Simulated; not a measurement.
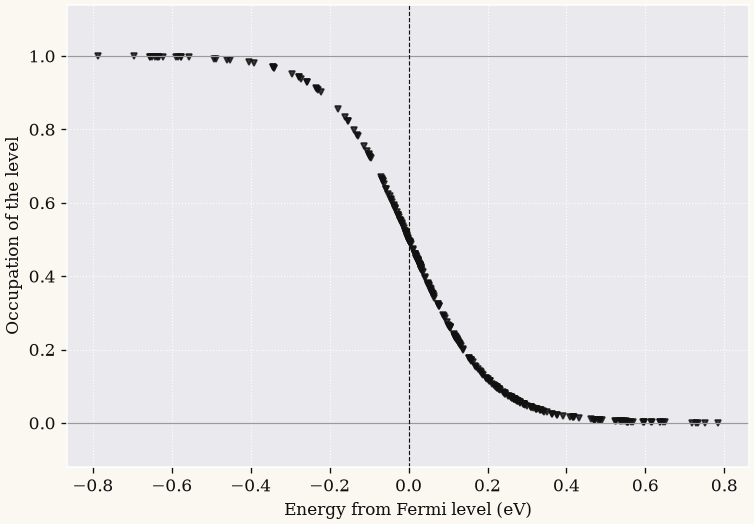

Occupations of the one-electron levels of the k mesh against their energy, from a run on PrHg, space group Pm-3m (No. 221), 2 atoms in the cell, with the program.

**Which smearing scheme was used (Fermi-Dirac, Gaussian, Methfessel-Paxton or cold), and about what width?**

Fermi-Dirac smearing with a width of 0.1 eV. The occupations stay between 0 and 1 and have long exponential tails; the slope at the Fermi level is 1/(4 × width).

Time and hardware: the run behind this (2 atoms in its input) took 17 s of wall time on one thread of Arm Neoverse V1. The host was shared with other jobs. The program was a development build.
